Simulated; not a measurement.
# vanadium_Si in SiC (P6_3mc): charge-transition levels and formation energies

Aim: at which Fermi levels does vanadium_Si in SiC (P6_3mc) change its charge? The model is a cell of 108 host atoms with 1 Si taken out and 1 V put in.

Calculated with an electronic-structure code; place-levels on r2SCAN runs: charge-transition levels and formation energies with image-charge correction and potential alignment at the atomic sites; PAW set soft_1.

**Measured values to reproduce.**

“Charge spill-out and work function of few-layer graphene on SiC(0001)” (2018, arxiv:1806.04908) quotes from earlier work for SiC, 6H (bulk crystal, literature): band gap (indirect gap, experimental literature value) 3.03 eV [Literature value cited in passing in the theory part; temperature and measurement method …].

## 1. The structure

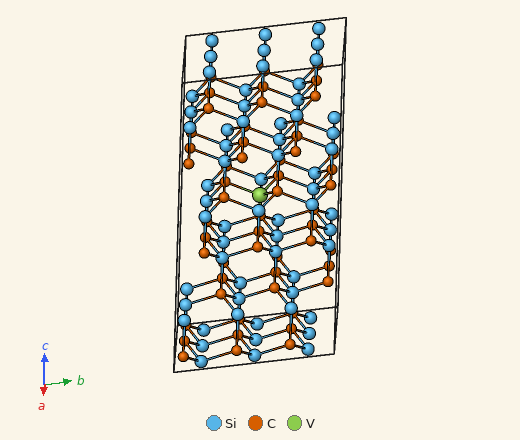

The cell as given, slightly off an axis (silicon blue, carbon orange, vanadium green). Some periodic images of atoms are drawn too.

The cell holds 108 atoms: 53 Si, 54 C and 1 V. Its edges and angles: a = 9.236 Å, b = 9.236 Å, c = 15.108 Å, α = 90.0°, β = 90.0°, γ = 120.0°. It derives from SiC (space group P6_3mc). Nearest the centre at fractional (0.667, 0.667, 0.500): V101 at 0.00 Å, C71 at 1.89 Å, C107 at 1.89 Å, C59 at 1.89 Å, C104 at 1.89 Å, Si77 at 3.08 Å, Si53 at 3.08 Å, Si5 at 3.08 Å.

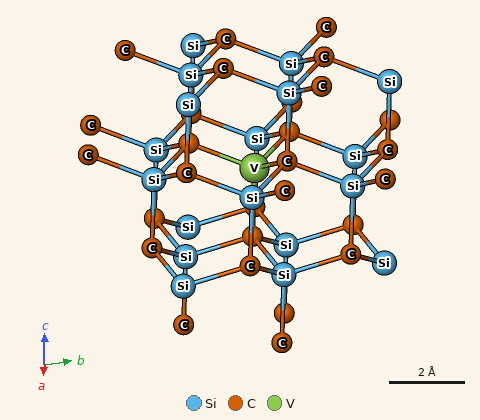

The atoms within 5 Å of the centre.

Screening for the image-charge correction: ε∞ = (7.09, 7.09, 7.35), ε0 = (10.43, 10.43, 10.95), computed on the host (DFPT, PBEsol, on the r2SCAN cell), and a cell off the functional's own equilibrium shifts the ionic part.

The cell's shortest repeat is 9.2 Å.

## 2. The runs of each charge state

A transition level is the Fermi level at which two charge states cost the same, so each charge needs its own total energy, at its own relaxed structure.

Random displacements of about 0.05 Å break the site symmetry at the start, so that the relaxation can reach a distorted minimum if there is one. Forces are taken at one point at (¼, ¼, ¼). The cell holds 1 electron more than the neutral one, with a uniform background that keeps it neutral on the whole.

The sampling was tested on the host first: at the k-points planned (1x1x1 shifted 0.25 0.25 0.25) its energy lies -0.041 eV an atom from the dense-mesh value, a large miss, so this sampling is coarse for the host.

One of the inputs; charge, spin and start change from state to state.

qm1.relax/input.yaml reads:

```yaml
crystal:
  lattice:
    - [9.23599493, 0.0, 0.0]
    - [-4.61799746, 7.99860624, 0.0]
    - [0.0, 0.0, 15.1078644]
  atoms:
    - { symbol: Si, position: [0.11111111, 0.22222222, 0.8329854] }
    - { symbol: Si, position: [0.22222222, 0.11111111, 0.3329854] }
[... 2 atom lines left out ...]
    - { symbol: Si, position: [0.0, 0.0, 0.49972248] }
[... 17 atom lines left out ...]
    - { symbol: C, position: [0.22222222, 0.44444444, 0.54152848] }
[... 5 atom lines left out ...]
    - { symbol: Si, position: [0.0, 0.66666667, 0.49972248] }
[... 20 atom lines left out ...]
    - { symbol: Si, position: [0.55555556, 0.44444444, 0.3329854] }
    - { symbol: Si, position: [0.55555556, 0.44444444, 0.66650102] }
[... 1 atom line left out ...]
    - { symbol: Si, position: [0.33333333, 0.33333333, 0.49972248] }
[... 5 atom lines left out ...]
    - { symbol: C, position: [0.55555556, 0.44444444, 0.54152848] }
[... 2 atom lines left out ...]
    - { symbol: Si, position: [0.55555556, 0.77777778, 0.3329854] }
    - { symbol: Si, position: [0.55555556, 0.77777778, 0.66650102] }
[... 1 atom line left out ...]
    - { symbol: Si, position: [0.33333333, 0.66666667, 0.49972248] }
[... 5 atom lines left out ...]
    - { symbol: C, position: [0.55555556, 0.77777778, 0.54152848] }
[... 5 atom lines left out ...]
    - { symbol: Si, position: [0.66666667, 0.0, 0.49972248] }
[... 5 atom lines left out ...]
    - { symbol: C, position: [0.88888889, 0.11111111, 0.54152848] }
[... 5 atom lines left out ...]
    - { symbol: Si, position: [0.66666667, 0.33333333, 0.49972248] }
[... 5 atom lines left out ...]
    - { symbol: C, position: [0.88888889, 0.44444444, 0.54152848] }
[... 2 atom lines left out ...]
    - { symbol: Si, position: [0.88888889, 0.77777778, 0.3329854] }
    - { symbol: Si, position: [0.88888889, 0.77777778, 0.66650102] }
[... 1 atom line left out ...]
    - { symbol: V, position: [0.66666667, 0.66666667, 0.49972248] }
[... 2 atom lines left out ...]
    - { symbol: C, position: [0.66666667, 0.66666667, 0.37436694] }
[... 2 atom lines left out ...]
    - { symbol: C, position: [0.88888889, 0.77777778, 0.54152848] }
    - { symbol: C, position: [0.77777778, 0.88888889, 0.04152848] }
  host:
    repeats: [3, 3, 1]
    atoms:
      - { symbol: Si, position: [0.33333333, 0.66666667, 0.8329854] }
      - { symbol: Si, position: [0.66666667, 0.33333333, 0.3329854] }
      # ... 10 more atoms of the perfect host
total_charge: -1
basis:
  ecutwfc: 500
  xc_grid: 2
hamiltonian:
  xc: r2scan
  pseudopotentials: { kind: paw, paw: { folder: soft_1 } }
kpoints:
  mp_grid: { grid: [1, 1, 1], shift: [0.25, 0.25, 0.25] }
scf:
  occupations: { method: fixed }
  max_iter: 60
output:
  forces: true
  charged_corrections:
    epsilon: [7.09, 7.09, 7.35]
    static_epsilon: [10.43, 10.43, 10.95]
    defect_position: [0.666667, 0.666667, 0.499722]
relax:
  f_tol: 0.02
  max_steps: 80
  random_displacement: { amplitude: 0.05, seed: 4590 }
checkpoint:
  write: "../qm1.relax.run"
  compress: false
  write_wavefunctions: true
  write_every: 100000
```

Launch:

```bash
> dft run input.yaml --threads 4 --pin off --max-ram 15073MiB --backend cpu --events-out ev --progress --plain --runs-dir out
```

The relaxed structure is kept and the sampling changed to a 2×2×2 shifted mesh.

The run of this state that the levels use, under r2SCAN:

qm1.point/input.yaml reads:

```yaml
crystal:
  checkpoint: "../qm1.relax.run"
  host: checkpoint
total_charge: -1
basis:
  ecutwfc: 500
  xc_grid: 2
hamiltonian:
  xc: r2scan
  pseudopotentials: { kind: paw, paw: { folder: soft_1 } }
kpoints:
  mp_grid: { grid: [2, 2, 2], shift: [0.5, 0.5, 0.5] }
scf:
  occupations: { method: fermi_dirac, width: 0.01 }
  max_iter: 60
output:
  forces: true
  eigenvalues: true
  charged_corrections:
    epsilon: [7.09, 7.09, 7.35]
    static_epsilon: [10.43, 10.43, 10.95]
    defect_position: [0.666667, 0.666667, 0.499722]
  eigenstates: { localisation: true }
  populations: true
  band_densities: [{ bands: [v1, v1] }, { bands: [c1, c1] }]
  write_density: true
  write_potential: true
  volumetric_format: npy
checkpoint:
  read: "../qm1.relax.run"
  write: "../qm1.point.run"
  compress: false
  write_wavefunctions: false
  write_every: 100000
```

Relaxations under r2SCAN at one point at (¼, ¼, ¼); times on 4 threads of Arm Neoverse V1, shared host:

| charge | moment (μB) | occupations | outcome | steps | largest displacement against the far atoms (Å) | time |
| --- | --- | --- | --- | --- | --- | --- |
| −1 | 0 | fixed | converged | 7 | 0.12 | 6.6 min |
| 0 | 1 | fixed | converged | 5 | 0.09 | 7.7 min |
| +1 | 0 | fixed | converged | 5 | 0.05 | 3.3 min |
| −1 | 2 | fixed | converged | 5 | 0.14 | 6.8 min |

Single points under r2SCAN at a 2×2×2 shifted mesh; times on 4 threads of Arm Neoverse V1, shared host:

```csv
charge,moment (μB),occupations,outcome,time
−1,0,fermi-dirac,converged,4.9 min
0,1,fermi-dirac,converged,8.5 min
+1,0,fermi-dirac,converged,3.8 min
−1,2,fermi-dirac,converged,8.4 min
```

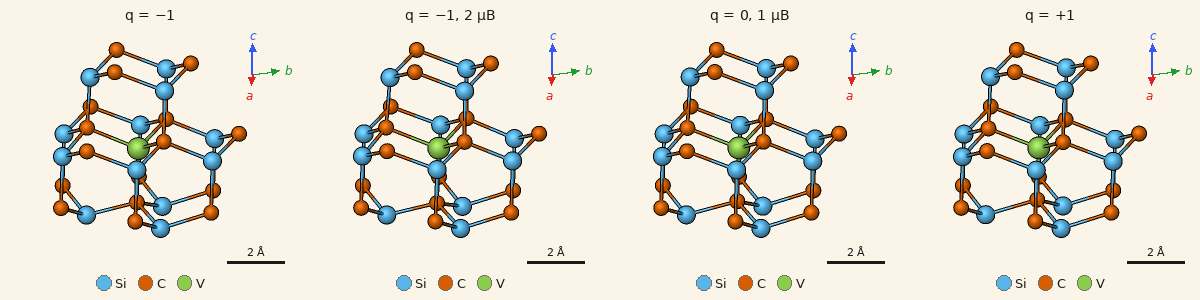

The structures near the centre after relaxation with r2SCAN, by charge.

Distances (Å) from V101 to the nearest atoms after relaxation with r2SCAN:

```csv
charge,moment (μB),1.,2.,3.,4.,5.,6.
−1,0,C 1.97,C 1.97,C 1.98,C 1.99,Si 3.06,Si 3.06
−1,2,C 2.00,C 2.01,C 2.01,C 2.01,Si 3.07,Si 3.07
0,1,C 1.95,C 1.96,C 1.97,C 1.97,Si 3.08,Si 3.08
+1,0,C 1.90,C 1.92,C 1.92,C 1.92,Si 3.09,Si 3.09
```

## 3. place-levels, r2SCAN

A charged cell interacts with its images and the background, and its potential has another zero than the host's. place-levels removes the first by a point-charge model, screened by the static dielectric constant since the ions have relaxed around the charge, and the second by comparing potentials at atoms far from the defect.

The host is a run of the defect-free crystal in the same cutoffs, grids and k-points, so that basis and sampling errors cancel in part in the differences. The host is run in a cell of 12 atoms on a matching mesh. Its band edges are searched through the zone by a band path, so the gap is smaller than, or equal to, that on the mesh. Chemical potentials are energies per atom of Si (diamond) and V (bcc), run with the same functional and cutoff.

levels.point.yaml reads:

```yaml
host:
  run: host.point.run
states: [qm1.point.run, q0_M1.point.run, qp1.point.run, qm1_M2.point.run]
geometry_from:
  qm1.point.run: qm1.relax.run
  q0_M1.point.run: q0_M1.relax.run
  qp1.point.run: qp1.relax.run
  qm1_M2.point.run: qm1_M2.relax.run
  host.point.run: host.relax.run
chemical_potentials:
  Si:
    energy: -639.06578
    dataset: <sha256 of the dataset>
  V:
    energy: -2917.049412
    dataset: "<sha256 of the dataset>"
epsilon: [7.09, 7.09, 7.35]
static_epsilon: [10.43, 10.43, 10.95]
vertical:
  - { from: qm1.point.run, to: qm1.point_neutral.run }
  - { from: qp1.point.run, to: qp1.point_neutral.run }
  - { from: qm1_M2.point.run, to: qm1_M2.point_neutral.run }
```

Launch:

```bash
> dft place-levels levels.point.yaml -- --threads 4 --pin off --max-ram 15073MiB
```

Numbers of over 12 decimals in the logs are rounded to 6 here.

Output:

```text
[... repeated set-up lines and file paths are left out, and long positions are rounded to six places ...]
(+1/0) 1.038 eV above the valence edge, 1.331 eV under the conduction edge
(0/-1) 1.794 eV above the valence edge, 0.575 eV under the conduction edge
formation energy of charge +1: +1.099 eV with the Fermi level at the valence edge
formation energy of charge 0: +2.137 eV with the Fermi level at the valence edge
formation energy of charge -1: +3.931 eV with the Fermi level at the valence edge
vertical -1 to 0: no energy, since no alignment is typed
  the change from vertical[0].from (qm1.point.run) to vertical[0].to (qm1.point_neutral.run): by its spins about the atoms it stands at 0.665 0.668 0.497, with an rms radius of about 1.4 Å (0.8 0.8 0.9 Å across the planes of the cell's vectors); [...]
vertical +1 to 0: no energy, since no alignment is typed
  the change from vertical[1].from (qp1.point.run) to vertical[1].to (qp1.point_neutral.run): by its potential at epsilon [7.09, 7.09, 7.35] it stands at 0.626 0.704 0.500, with an rms radius of about 1.9 Å (1.2 1.2 0.9 Å across the planes of the cell's [...]
vertical -1 to 0: no energy, since no alignment is typed
  the change from vertical[2].from (qm1_M2.point.run) to vertical[2].to (qm1_M2.point_neutral.run): by its potential at epsilon [7.09, 7.09, 7.35] it stands at 0.625 0.705 0.499, with an rms radius of about 1.7 Å (1.0 1.0 0.8 Å across the planes of the cell's [...]
  edges by r2scan, gap 2.368 eV; the host is sampled to repeats of 18.47 Å
  the defect's cells are sampled to repeats of 18.47 Å, like sampling
  charge +1: -50418.2512 eV with its correction of +0.229 eV, at epsilon [10.43, 10.43, 10.95], aligned at sites: +0.0623 eV, mean over 73 atomic sites at or beyond 4.62 Å from the host's site at [0.6663, 0.6671, 0.4997] by the defect at [0.6667, 0.6667, [...]
  charge 0: +0.000 eV for its dipole among its images, +0.003 omitted
  charge -1: -50396.5512 eV with its correction of +0.084 eV, at epsilon [10.43, 10.43, 10.95], aligned at sites: +0.0828 eV, mean over 73 atomic sites at or beyond 4.62 Å from the host's site at [0.6663, 0.6671, 0.4997] by the defect at [0.6667, 0.6667, [...]
  charge -1: states[0] (qm1.point.run) stands 1.061 eV higher, with a moment of 0.00 μB against 2.00
  states[0] (qm1.point.run): levels filled in part (TS 0.010 eV): its energy is of no whole electron's
  of states[1] (q0_M1.point.run): stability_check_not_made
  of states[3] (qm1_M2.point.run): stability_check_not_made
  of states[0] (qm1.point.run): the host's ions (past the first shell or, of a walk that freed a part, those that it held) aren't shown at rest: they stand up to 0.023 Å off their sites, 0.29 of a continuum's relaxation, the totals under the two constants [...]
  vertical[0].from (qm1.point.run): levels filled in part (TS 0.010 eV): its energy is of no whole electron's
  of vertical[0].from (qm1.point.run): its sublattices stand up to 0.0103 Å off the host's, which by the two runs' forces adds about +0.01 eV to its energy against the host's, and moves the band edges: relax the crystal first, and build the cells on it
  of vertical[0].to (qm1.point_neutral.run): stability_check_not_made
  of vertical[1].to (qp1.point_neutral.run): stability_check_not_made
  of vertical[2].from (qm1_M2.point.run): stability_check_not_made
  of vertical[2].to (qm1_M2.point_neutral.run): it set out from the moments of a save, which an earlier run chose (saved_moments_taken); stability_check_not_made
```

It took 0.64 s on 4 threads of Arm Neoverse V1, shared host.

Levels between the charges placed, in eV above the valence top:

```
        gap (eV)  (+1/0)  (0/−1)
r2SCAN      2.37    1.04    1.79
```

Corrections by state:

```csv
charge,moment (μB),image terms and alignment (eV),band filling (eV),ε used,"over the lowest of its charge, as the program ranks them, band filling apart (eV)"
+1,0.0,0.229,-,"principal values (10.43, 10.43, 10.95)",0.000
0,1.0,0.000,-,-,0.000
−1,2.0,0.084,-,"principal values (10.43, 10.43, 10.95)",0.000
−1,0.0,0.068,-,"principal values (10.43, 10.43, 10.95)",1.061
```

The charged structures listed were also run neutral, and place-levels reads from each pair, by the potential or the spins, how wide the charge is by which they differ; that can be the carrier of either run.

```
charge  rms radius (Å)  spread where it is widest against the cell (Å)  wide from (Å)  reading
    +1             1.9                                            1.17           1.39   narrow
    −1             1.7                                            1.03           1.39   narrow
```

The neutral runs of these pairs need not share the spin of the lowest neutral state, and very wide values only mean spread over the cell.

From the program's caveats on the states, each cut to its opening words:

- charge 0 (1 μB), −1 (2 μB): flagged: stability check not made
- charge −1: the host's ions (past the first shell or, of a walk that freed a part, those that it held) aren't shown at rest: they stand up to 0.023 Å off their sites, 0.29 [...]
- charge −1: its sublattices stand up to 0.0103 Å off the host's, which by the two runs' forces adds about +0.01 eV to its energy against the host's, and moves the band [...]

Chemical potentials of the elements' reference phases, run alike. Formation energies (elemental references), with the Fermi level at the valence top and at the conduction bottom (gap 2.37 eV):

| charge | at valence top (eV) | at conduction bottom (eV) | correction included (eV) |
| --- | --- | --- | --- |
| +1 | 1.10 | 3.47 | 0.23 |
| 0 | 2.14 | 2.14 | 0.00 |
| −1 | 3.93 | 1.56 | 0.08 |

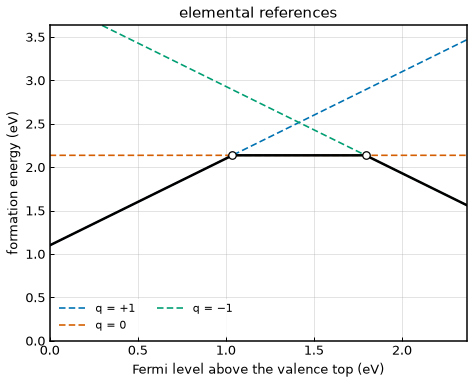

Formation energy against Fermi level; the thick line follows the lowest charge state and circles mark the transition levels.

## 4. Effect of the sampling

The relaxations' own energies give the levels at their sampling, for comparison.

levels.relax_mesh.yaml reads:

```yaml
host:
  run: host.relax.run
states: [qm1.relax.run, q0_M1.relax.run, qp1.relax.run, qm1_M2.relax.run]
chemical_potentials:
  Si:
    energy: -639.06578
    dataset: <sha256 of the dataset>
  V:
    energy: -2917.049412
    dataset: "<sha256 of the dataset>"
```

Launch:

```bash
> dft place-levels levels.relax_mesh.yaml -- --threads 4 --pin off --max-ram 15073MiB
```

Output:

```text
(+1/0) 0.997 eV above the valence edge, 1.381 eV under the conduction edge
(0/-1) 1.861 eV above the valence edge, 0.517 eV under the conduction edge
formation energy of charge +1: +1.407 eV with the Fermi level at the valence edge
formation energy of charge 0: +2.404 eV with the Fermi level at the valence edge
formation energy of charge -1: +4.265 eV with the Fermi level at the valence edge
  edges by r2scan, gap 2.378 eV; the host is sampled to repeats of 16.00 Å
[... the lines on each state left out ...]
```

Run time: 0.18 s. Hardware: 4 threads.

Levels between neighbouring charges, in eV above the valence top:

|  | gap (eV) | (+1/0) | (0/−1) |
| --- | --- | --- | --- |
| one point at (¼, ¼, ¼) | 2.38 | 1.00 | 1.86 |
| a 2×2×2 shifted mesh | 2.37 | 1.04 | 1.79 |

Going from one point at (¼, ¼, ¼) to a 2×2×2 shifted mesh moves the levels that carry no band-filling term by up to 0.07 eV and formation energies against the elements by up to 0.33 eV.

## 5. What came out

| Property | Result |
| --- | --- |
| gap of the host | 2.37 eV (r2SCAN) |
| level (plus 1/0) | 1.04 eV above the valence top |
| level (0/minus 1) | 1.79 eV above the valence top |
| lowest of the charges placed, just above the valence top (0.02 eV) | +1 |
| lowest of the charges placed, just below the conduction bottom (0.02 eV) | −1 |
| lowest formation energy at mid-gap of the charges run, elemental references | 2.14 eV |

Of the charges placed (−1, 0 and +1), the lowest changes at 1.04 eV (+1/0) and 1.79 eV (0/−1) above the valence top, in a gap of 2.37 eV. Charges above +1 and below −1 were not placed, so these runs say nothing of levels that involve them. States placed: +1 at 0 μB; 0 at 1 μB; −1 at 2 μB and 0 μB. Other spin states or structures, where not listed, weren't placed. V is taken at its element; compounds, which aren't counted here, bound the chemical potentials and would shift these formation energies. Going from one point at (¼, ¼, ¼) to a 2×2×2 shifted mesh moves the levels that carry no band-filling term by up to 0.07 eV and formation energies against the elements by up to 0.33 eV. What this leaves open: r2SCAN makes the gap too small and tends to spread out bound carriers; force components of up to 0.31 eV/Å remain in a run at the final settings.

Comparison with the measured values:

| quantity | measured | r2SCAN |
| --- | --- | --- |
| band gap (least gap of the host) (eV) | 3.03 | 2.37 (-0.66 eV) |

Measured values from arxiv:1806.04908 (2018).

How well it matches: The band gap is off by -0.66 eV: a clear miss. Local and semilocal functionals usually give gaps below the measured ones. Zero-point and thermal motion shift the measured gap.

[Logs are printed without paths, hosts, clocks, repeated set-up lines and the standing remarks that a program may print on its own settings, such as how far it seeks lower states.]

[Hosts, paths, dates, database ids (printed as entryN), source tags and the programs' standing remarks are cut or masked in the printed files.]

[Where a table of states has a column of steps, it counts the stored structures, which are thinned; the runs took as many ionic steps or more.]

[A defect's name tells the site on which it was built; relaxed atoms can leave that site.]

[For some hosts the program warned that the k-mesh of the response run may be too coarse for force constants and the static dielectric constant; such warnings are not shown here.]
